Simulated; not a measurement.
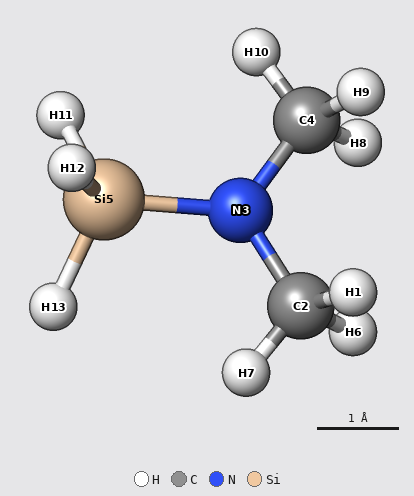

**Figure 1.** The input geometry (ball-and-stick view, seen at a tilt; atoms are numbered from 1 in the order of the input). Bond lengths as drawn: C–H 1.09 to 1.10 Å, C–N 1.44 Å, H–Si 1.49 to 1.50 Å and N–Si 1.71 Å.

Geometry relaxation of C$_{2}$H$_{9}$NSi

- system: C$_{2}$H$_{9}$NSi
- method: RKS PBE0-D4/def2-TZVP

Figures and captions count atoms from 1; the log counts them from 0 in places.

Log:
```
Functional definition: PBE0
  name "PBE0"
  cite "Adamo & Barone, J. Chem. Phys. 110, 6158 (1999) doi:10.1063/1.478522"
  cite "Perdew, Burke & Ernzerhof, Phys. Rev. Lett. 77, 3865 (1996) doi:10.1103/PhysRevLett.77.3865"
  parent pbe
  parameter a = 0.25
  parameter kappa = 0.804
  parameter beta = 0.06672455060314922
  exchange = (1 - a)*pbe_x(kappa = kappa, mu = beta*pi^2/3) + a*exact_x
  correlation = pbe_c(beta = beta)
1179 factors; their error is unknown
mean field evaluation 1: about -11574.2583 eV, gradient 6.0e1 eV
mean field evaluation 2: about -11563.9876 eV, gradient 8.8e1 eV
mean field evaluation 4: about -11582.1719 eV, gradient 4.5e0 eV
mean field evaluation 8: about -11582.2075 eV, gradient 2.2e-2 eV
mean field evaluation 16: about -11582.2336 eV, gradient 3.3e-5 eV
mean field -11582.23355575 eV, -425.6392324539 hartree, gradient 3.3e-5 eV, S^2 0.000000; 0 other end points of the search recorded, 0 dependent functions left out
the calculation of the forces begins
reference -11582.23359099 eV, -425.6392337492 hartree; 21, 21 occupied and 163, 163 virtual orbitals, 1179 factors
relax step   1: F+E_penalty+E_count = -11582.44272476 eV  Δ(F+E_penalty+E_count) = +0.000e0 eV  max|allowed force component| = 6.951e-2 eV/Å  Δτ_max = 0.0000 Å  (27 SCF iters, accepted)
these checks for a lower state are left out or cut short: starts, cluster_reference, orbital_swaps, neighbouring_geometries, increment
1179 factors; their error is unknown
mean field -11582.23535097 eV, -425.6392984270 hartree, gradient 5.5e-6 eV, S^2 0.000000; 0 other end points of the search recorded, 0 dependent functions left out
the calculation of the forces begins
reference -11582.23538620 eV, -425.6392997217 hartree; 21, 21 occupied and 163, 163 virtual orbitals, 1179 factors
relax step   2: F+E_penalty+E_count = -11582.44464347 eV  Δ(F+E_penalty+E_count) = -1.919e-3 eV  max|allowed force component| = 6.676e-2 eV/Å  Δτ_max = 0.0171 Å  (31 SCF iters, accepted)
these checks for a lower state are left out or cut short: starts, cluster_reference, orbital_swaps, neighbouring_geometries, increment
1179 factors; their error is unknown
mean field -11582.23881342 eV, -425.6394256698 hartree, gradient 7.1e-6 eV, S^2 0.000000; 0 other end points of the search recorded, 0 dependent functions left out
the calculation of the forces begins
reference -11582.23884858 eV, -425.6394269618 hartree; 21, 21 occupied and 163, 163 virtual orbitals, 1179 factors
relax step   3: F+E_penalty+E_count = -11582.44856753 eV  Δ(F+E_penalty+E_count) = -3.924e-3 eV  max|allowed force component| = 1.216e-1 eV/Å  Δτ_max = 0.0878 Å  (29 SCF iters, accepted)
these checks for a lower state are left out or cut short: starts, cluster_reference, orbital_swaps, neighbouring_geometries, increment
1179 factors; their error is unknown
mean field evaluation 32: about -11582.2005 eV, gradient 2.3e0 eV
mean field -11582.24148619 eV, -425.6395238922 hartree, gradient 5.7e-6 eV, S^2 0.000000; 0 other end points of the search recorded, 0 dependent functions left out
the calculation of the forces begins
reference -11582.24152124 eV, -425.6395251803 hartree; 21, 21 occupied and 163, 163 virtual orbitals, 1179 factors
relax step   4: F+E_penalty+E_count = -11582.45128139 eV  Δ(F+E_penalty+E_count) = -2.714e-3 eV  max|allowed force component| = 9.739e-2 eV/Å  Δτ_max = 0.0465 Å  (29 SCF iters, accepted)
these checks for a lower state are left out or cut short: starts, cluster_reference, orbital_swaps, neighbouring_geometries, increment
1179 factors; their error is unknown
mean field -11582.24192874 eV, -425.6395401558 hartree, gradient 5.6e-6 eV, S^2 0.000000; 0 other end points of the search recorded, 0 dependent functions left out
the calculation of the forces begins
reference -11582.24196376 eV, -425.6395414428 hartree; 21, 21 occupied and 163, 163 virtual orbitals, 1179 factors
relax step   5: F+E_penalty+E_count = -11582.45177275 eV  Δ(F+E_penalty+E_count) = -4.914e-4 eV  max|allowed force component| = 4.345e-2 eV/Å  Δτ_max = 0.0280 Å  (30 SCF iters, accepted)
these checks for a lower state are left out or cut short: starts, cluster_reference, orbital_swaps, neighbouring_geometries, increment
1179 factors; their error is unknown
mean field -11582.24204134 eV, -425.6395442937 hartree, gradient 5.6e-6 eV, S^2 0.000000; 0 other end points of the search recorded, 0 dependent functions left out
the calculation of the forces begins
reference -11582.24207634 eV, -425.6395455799 hartree; 21, 21 occupied and 163, 163 virtual orbitals, 1179 factors
relax step   6: F+E_penalty+E_count = -11582.45192514 eV  Δ(F+E_penalty+E_count) = -1.524e-4 eV  max|allowed force component| = 6.782e-3 eV/Å  Δτ_max = 0.0122 Å  (31 SCF iters, accepted)
these checks for a lower state are left out or cut short: starts, cluster_reference, orbital_swaps, neighbouring_geometries, increment
1179 factors; their error is unknown
mean field -11582.24204080 eV, -425.6395442738 hartree, gradient 5.6e-6 eV, S^2 0.000000; 0 other end points of the search recorded, 0 dependent functions left out
the calculation of the forces begins
reference -11582.24207579 eV, -425.6395455598 hartree; 21, 21 occupied and 163, 163 virtual orbitals, 1179 factors
relax step   7: F+E_penalty+E_count = -11582.45193639 eV  Δ(F+E_penalty+E_count) = -1.126e-5 eV  max|allowed force component| = 3.760e-3 eV/Å  Δτ_max = 0.0048 Å  (31 SCF iters, accepted)
1179 factors; their error is unknown
mean field evaluation 64: about -11582.2420 eV, gradient 4.6e-3 eV
```

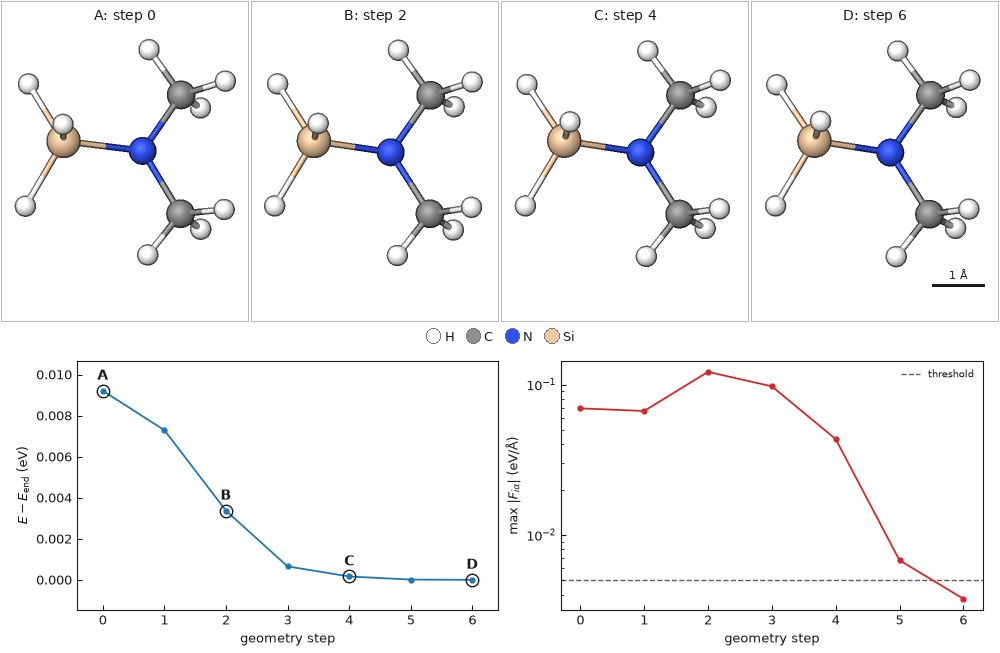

**Figure 2.** Frames of the relaxation (ball-and-stick view, seen at a tilt) above the curves, on which the letters mark them (the first geometry is step 0 here and step 1 in the log).

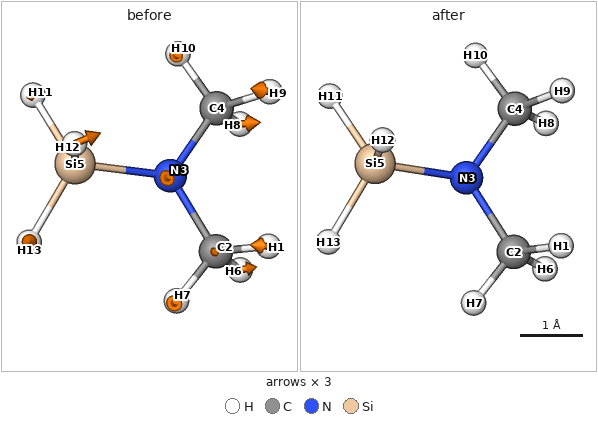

**Figure 3.** Before (left) and after (right) the relaxation, at one scale (ball-and-stick view, seen at a tilt). The orange arrows give the displacements, magnified 3 times. The largest move after the best rigid fit is that of H12, 0.16 Å. Largest moves by element: H 0.16 Å, N 0.13 Å, C 0.04 Å, Si 0.02 Å. Among the angles that change: C4–N3–Si5 123.0° → 121.0°. The energy falls by 0.009 eV in 6 geometry steps. The largest force component goes from 0.07 to 0.0038 eV/Å. (Atoms are counted from 1 in the order of the input.)

```
mean field -11582.24204080 eV, -425.6395442738 hartree, gradient 5.6e-6 eV, S^2 0.000000; 1 other end points of the search recorded, 0 dependent functions left out
the calculation of the forces begins
reference -11582.24207579 eV, -425.6395455598 hartree; 21, 21 occupied and 163, 163 virtual orbitals, 1179 factors
Total energy: -11582.45197139 eV, -425.6472590806 hartree
Atom 0 at     1.708915     0.715105    -0.216599 Å, force    -0.000548    -0.000257    -0.000500 eV/Å
Atom 1 at     1.422559     0.050732    -1.046314 Å, force    -0.000238     0.001463    -0.001761 eV/Å
Atom 2 at     0.023471    -0.298143    -1.024491 Å, force     0.002989    -0.002480     0.002418 eV/Å
Atom 3 at    -0.857454     0.832960    -1.179077 Å, force     0.000184     0.000606    -0.000362 eV/Å
Atom 4 at    -0.513539    -1.739435    -0.260249 Å, force    -0.003760    -0.001405     0.001013 eV/Å
Atom 5 at     1.673902     0.565842    -1.981924 Å, force     0.000506    -0.000267     0.000532 eV/Å
Atom 6 at     2.041657    -0.847226    -0.985913 Å, force    -0.000210    -0.000002    -0.000037 eV/Å
Atom 7 at    -0.642133     1.359947    -2.117052 Å, force    -0.001252     0.000529     0.000426 eV/Å
Atom 8 at    -0.761105     1.563006    -0.360820 Å, force     0.000484    -0.000225    -0.000058 eV/Å
Atom 9 at    -1.898651     0.504675    -1.214813 Å, force    -0.000385    -0.000107    -0.000184 eV/Å
Atom 10 at    -1.887927    -2.030776    -0.746636 Å, force     0.000083     0.000711    -0.001916 eV/Å
Atom 11 at    -0.574547    -1.687778     1.234931 Å, force     0.001387     0.000574    -0.000168 eV/Å
Atom 12 at     0.428936    -2.830030    -0.624847 Å, force     0.000759     0.000861     0.000598 eV/Å
Dipole moment:     0.069796     0.195849    -0.045903 e Å
```

Trajectory as extended XYZ (Å, eV, eV/Å), 7 frames, from step=1 to step=7:
```
13
Properties=species:S:1:pos:R:3:forces:R:3 step=1 energy=-11582.44273
H     1.7387    0.8178   -0.2680   -0.0025   0.0055   0.0228
C     1.4263    0.0684   -1.0090   -0.0423  -0.0143  -0.0005
N     0.0264   -0.2588   -0.9055    0.0037  -0.0063  -0.0695
C    -0.8582    0.8469   -1.1731    0.0241  -0.0387   0.0134
Si   -0.5151   -1.7554   -0.2694    0.0174   0.0301   0.0426
H     1.6583    0.4726   -2.0033    0.0039   0.0050  -0.0051
H     2.0409   -0.8226   -0.8628    0.0011   0.0013   0.0011
H    -0.6793    1.2525   -2.1778   -0.0032   0.0068  -0.0054
H    -0.7287    1.6720   -0.4586    0.0095   0.0031   0.0308
H    -1.9004    0.5253   -1.1247   -0.0044  -0.0040  -0.0067
H    -1.8970   -1.9907   -0.7649   -0.0041  -0.0036  -0.0102
H    -0.5616   -1.8470    1.2239   -0.0007   0.0201  -0.0047
H     0.4139   -2.8222   -0.7305   -0.0027  -0.0051  -0.0086
13
Properties=species:S:1:pos:R:3:forces:R:3 step=2 energy=-11582.44464
H     1.7289    0.8131   -0.2636    0.0020   0.0027   0.0097
C     1.4252    0.0672   -1.0123   -0.0166  -0.0053   0.0057
N     0.0261   -0.2645   -0.9211    0.0087  -0.0085  -0.0668
C    -0.8575    0.8445   -1.1743    0.0077  -0.0122   0.0189
Si   -0.5142   -1.7539   -0.2683   -0.0010   0.0074   0.0068
H     1.6642    0.4775   -2.0026    0.0001   0.0039   0.0059
H     2.0414   -0.8227   -0.8655    0.0022  -0.0003  -0.0035
H    -0.6804    1.2626   -2.1745    0.0012   0.0035   0.0081
H    -0.7254    1.6597   -0.4482   -0.0011   0.0025   0.0108
H    -1.8999    0.5229   -1.1285   -0.0028  -0.0008  -0.0065
H    -1.8959   -1.9927   -0.7637   -0.0033  -0.0029   0.0035
H    -0.5598   -1.8301    1.2258    0.0029   0.0129  -0.0032
H     0.4115   -2.8247   -0.7271    0.0001  -0.0028   0.0105
13
Properties=species:S:1:pos:R:3:forces:R:3 step=3 energy=-11582.44857
H     1.6864    0.7777   -0.2373   -0.0104  -0.0545  -0.0741
C     1.4201    0.0593   -1.0314    0.0790   0.0498   0.0173
N     0.0233   -0.2929   -1.0041    0.0202   0.0532  -0.0488
C    -0.8551    0.8358   -1.1799   -0.0220   0.1073   0.0149
Si   -0.5141   -1.7489   -0.2742   -0.0066  -0.0538   0.0416
H     1.6910    0.5147   -1.9957   -0.0370  -0.0230   0.0809
H     2.0429   -0.8285   -0.8988    0.0006   0.0005  -0.0148
H    -0.6764    1.3253   -2.1504    0.0071  -0.0551   0.1216
H    -0.7191    1.5980   -0.3913   -0.0358  -0.0799  -0.1144
H    -1.8991    0.5141   -1.1603    0.0104   0.0167  -0.0022
H    -1.9008   -2.0092   -0.7480    0.0333  -0.0059   0.0036
H    -0.5498   -1.7452    1.2239   -0.0070   0.0139  -0.0195
H     0.4148   -2.8414   -0.6762   -0.0319   0.0308  -0.0060
13
Properties=species:S:1:pos:R:3:forces:R:3 step=4 energy=-11582.45128
H     1.6975    0.7451   -0.2275    0.0213   0.0043   0.0072
C     1.4224    0.0547   -1.0389   -0.0337   0.0099   0.0190
N     0.0237   -0.2937   -1.0146   -0.0344  -0.0974   0.0330
C    -0.8575    0.8350   -1.1802    0.0248  -0.0154   0.0230
Si   -0.5134   -1.7443   -0.2651    0.0178   0.0514  -0.0250
H     1.6789    0.5415   -1.9873    0.0211   0.0129  -0.0220
H     2.0429   -0.8391   -0.9441    0.0010  -0.0041  -0.0092
H    -0.6508    1.3429   -2.1295   -0.0120   0.0270  -0.0293
H    -0.7460    1.5785   -0.3768   -0.0080   0.0161   0.0096
H    -1.9001    0.5103   -1.1943    0.0034  -0.0045  -0.0108
H    -1.8934   -2.0209   -0.7427   -0.0065  -0.0007  -0.0054
H    -0.5590   -1.7161    1.2306   -0.0002   0.0040   0.0108
H     0.4190   -2.8350   -0.6536    0.0054  -0.0036  -0.0007
13
Properties=species:S:1:pos:R:3:forces:R:3 step=5 energy=-11582.45177
H     1.7072    0.7263   -0.2198   -0.0073   0.0005   0.0065
C     1.4214    0.0532   -1.0424    0.0273  -0.0417  -0.0027
N     0.0230   -0.2972   -1.0183    0.0147   0.0411  -0.0064
C    -0.8564    0.8339   -1.1800   -0.0434  -0.0160  -0.0022
Si   -0.5138   -1.7417   -0.2607    0.0005   0.0025  -0.0049
H     1.6758    0.5575   -1.9830   -0.0096   0.0037  -0.0038
H     2.0406   -0.8444   -0.9715    0.0019   0.0103   0.0015
H    -0.6458    1.3536   -2.1231    0.0123  -0.0054  -0.0031
H    -0.7569    1.5710   -0.3686    0.0011  -0.0042   0.0062
H    -1.8979    0.5053   -1.2099    0.0027   0.0104   0.0054
H    -1.8910   -2.0252   -0.7436   -0.0001  -0.0012  -0.0004
H    -0.5669   -1.7021    1.2350    0.0000   0.0029   0.0010
H     0.4249   -2.8313   -0.6380   -0.0002  -0.0030   0.0028
13
Properties=species:S:1:pos:R:3:forces:R:3 step=6 energy=-11582.45192
H     1.7086    0.7167   -0.2166    0.0002  -0.0007  -0.0022
C     1.4222    0.0510   -1.0453    0.0047  -0.0001  -0.0013
N     0.0232   -0.2978   -1.0225    0.0068   0.0020  -0.0045
C    -0.8576    0.8331   -1.1795   -0.0028   0.0003  -0.0012
Si   -0.5135   -1.7400   -0.2600   -0.0022   0.0031  -0.0004
H     1.6739    0.5644   -1.9819   -0.0025  -0.0015   0.0041
H     2.0416   -0.8469   -0.9834   -0.0039   0.0030   0.0005
H    -0.6422    1.3586   -2.1185    0.0005  -0.0023   0.0041
H    -0.7614    1.5646   -0.3625   -0.0003  -0.0010  -0.0014
H    -1.8989    0.5050   -1.2153    0.0019  -0.0001   0.0018
H    -1.8887   -2.0283   -0.7459   -0.0005  -0.0024   0.0014
H    -0.5711   -1.6911    1.2354   -0.0018   0.0000  -0.0006
H     0.4279   -2.8305   -0.6278   -0.0001  -0.0002  -0.0003
13
Properties=species:S:1:pos:R:3:forces:R:3 step=7 energy=-11582.45194
H     1.7089    0.7151   -0.2166   -0.0005  -0.0003  -0.0005
C     1.4226    0.0507   -1.0463   -0.0002   0.0015  -0.0018
N     0.0235   -0.2981   -1.0245    0.0030  -0.0025   0.0024
C    -0.8575    0.8330   -1.1791    0.0002   0.0006  -0.0004
Si   -0.5135   -1.7394   -0.2602   -0.0038  -0.0014   0.0010
H     1.6739    0.5658   -1.9819    0.0005  -0.0003   0.0005
H     2.0417   -0.8472   -0.9859   -0.0002   0.0000   0.0000
H    -0.6421    1.3599   -2.1171   -0.0013   0.0005   0.0004
H    -0.7611    1.5630   -0.3608    0.0005  -0.0002  -0.0001
H    -1.8987    0.5047   -1.2148   -0.0004  -0.0001  -0.0002
H    -1.8879   -2.0308   -0.7466    0.0001   0.0007  -0.0019
H    -0.5745   -1.6878    1.2349    0.0014   0.0006  -0.0002
H     0.4289   -2.8300   -0.6248    0.0008   0.0009   0.0006
```

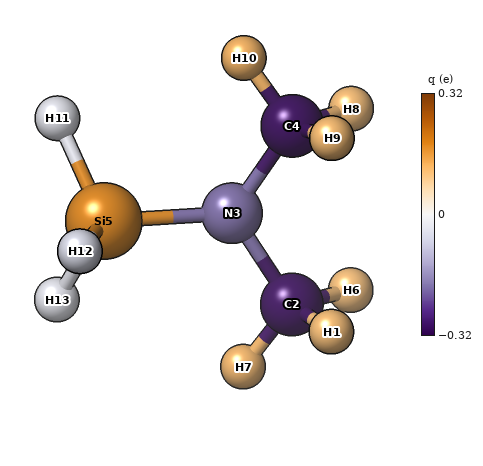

**Figure 4.** Mulliken charges, as the colour of each atom (ball-and-stick view, seen at a tilt; atoms are numbered from 1 in the order of the input; Mulliken charges depend strongly on the basis). By element: H −0.05 to +0.13, C −0.30, N −0.20 and Si +0.19 e.

This output came from the following input.

Input file:
```yaml
crystal:
  periodic: [false, false, false]
  atoms:
    - {symbol: H, position_ang: [1.738746, 0.817761, -0.268017]}
    - {symbol: C, position_ang: [1.426275, 0.068407, -1.009026]}
    - {symbol: N, position_ang: [0.026368, -0.258782, -0.905529]}
    - {symbol: C, position_ang: [-0.858242, 0.846928, -1.173123]}
    - {symbol: Si, position_ang: [-0.515113, -1.755395, -0.269361]}
    - {symbol: H, position_ang: [1.658322, 0.472632, -2.003273]}
    - {symbol: H, position_ang: [2.040918, -0.822586, -0.862793]}
    - {symbol: H, position_ang: [-0.679341, 1.252529, -2.177836]}
    - {symbol: H, position_ang: [-0.728721, 1.672007, -0.458636]}
    - {symbol: H, position_ang: [-1.900371, 0.525286, -1.124679]}
    - {symbol: H, position_ang: [-1.896978, -1.990687, -0.764898]}
    - {symbol: H, position_ang: [-0.561632, -1.847046, 1.223916]}
    - {symbol: H, position_ang: [0.413852, -2.822175, -0.730549]}
basis:
  gaussian: {orbitals: def2-TZVP}
hamiltonian: {xc: pbe0, dispersion: d4}
relax: {f_tol: 0.005, max_steps: 200}
```

Launched with:
```bash
dft run in.yaml --threads 4 --pin off --events-out ev --progress --plain --max-ram 66560MiB --backend cuda --devices 0, --max-vram 37GiB
```

Summary:

- outcome: converged
- total energy: −11582.4520 eV
- mean-field energy: −11582.2421 eV
- dispersion energy: −0.2099 eV
- SCF solution under orbital rotations: stable
- largest force (length of the vector) at the end: 0.005 eV/Å
- dipole moment: 1.02 D
- hardware: 4 CPU threads, shared host
- wall time: 22 s (CPU time 26 s)
- peak memory: 0.85 GiB

Hardware used: one NVIDIA H100 GPU, with 4 threads of AMD EPYC 7R13. The machine and GPU were shared, and the program was a development build.
